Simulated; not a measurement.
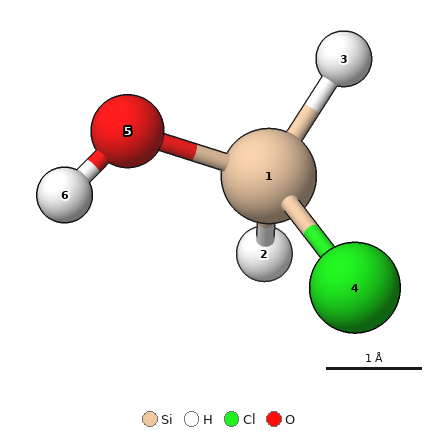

**Figure 1.** The structure as given in the input (ball-and-stick view, seen at a tilt; atoms are numbered from 1 in the order of the input).

**Single-point calculation of SiH3ClO**

The run: single-point calculation of SiH3ClO. Method and program: RKS SPW92 (LDA)/def2-TZVPP.

The geometry comes from this level: PBE0-D4/def2-TZVP.

**Log**
```
Functional definition: SPW92
  name "SPW92"
  cite "Dirac, Proc. Camb. Phil. Soc. 26, 376 (1930) doi:10.1017/S0305004100016108"
  cite "Slater, Phys. Rev. 81, 385 (1951) doi:10.1103/PhysRev.81.385"
  cite "Perdew & Wang, Phys. Rev. B 45, 13244 (1992) doi:10.1103/PhysRevB.45.13244"
  exchange = slater_x
  correlation = pw_c
910 factors; their error is unknown
mean field evaluation 1: about -22406.9501 eV, gradient 6.2e1 eV
mean field evaluation 2: about -22372.3300 eV, gradient 1.4e2 eV
mean field evaluation 4: about -22413.0636 eV, gradient 7.3e0 eV
mean field evaluation 8: about -22413.1638 eV, gradient 1.3e-1 eV
mean field evaluation 16: about -22413.1388 eV, gradient 1.2e-4 eV
mean field -22413.13884950 eV, -823.6676605478 hartree, gradient 1.2e-5 eV, S^2 0.000000; 0 other end points of the search recorded, 0 dependent functions left out
reference -22413.13888227 eV, -823.6676617522 hartree; 21, 21 occupied and 136, 136 virtual orbitals, 910 factors
Total energy: -22413.13888227 eV, -823.6676617522 hartree
```

This output came from the following input.

**Input**
```yaml
crystal:
  periodic: [false, false, false]
  atoms:
    - {symbol: Si, position_ang: [-0.448682, 0.713783, -0.655945]}
    - {symbol: H, position_ang: [-0.245049, -0.517480, -1.453231]}
    - {symbol: H, position_ang: [-1.491359, 0.559116, 0.374556]}
    - {symbol: Cl, position_ang: [-1.052578, 2.156378, -1.989433]}
    - {symbol: O, position_ang: [0.907542, 1.164420, 0.133370]}
    - {symbol: H, position_ang: [1.703451, 1.324371, -0.376149]}
basis:
  gaussian: {orbitals: def2-TZVPP}
hamiltonian: {xc: lda}
```

Launched with:
```bash
dft run in.yaml --threads 4 --pin off --events-out ev --progress --plain --max-ram 9574MiB
```

**Summary**

| quantity | value |
| --- | --- |
| outcome | converged |
| total energy | −22413.1389 eV |
| SCF solution under orbital rotations | stable |
| hardware | 4 threads of AMD EPYC, 31 GiB of memory available, shared host |
| peak memory | 0.52 GiB |

The run behind this (6 atoms in its input) took 0.25 s of wall time on 4 threads of AMD EPYC 9R45. The machine was shared, and the program was a development build.
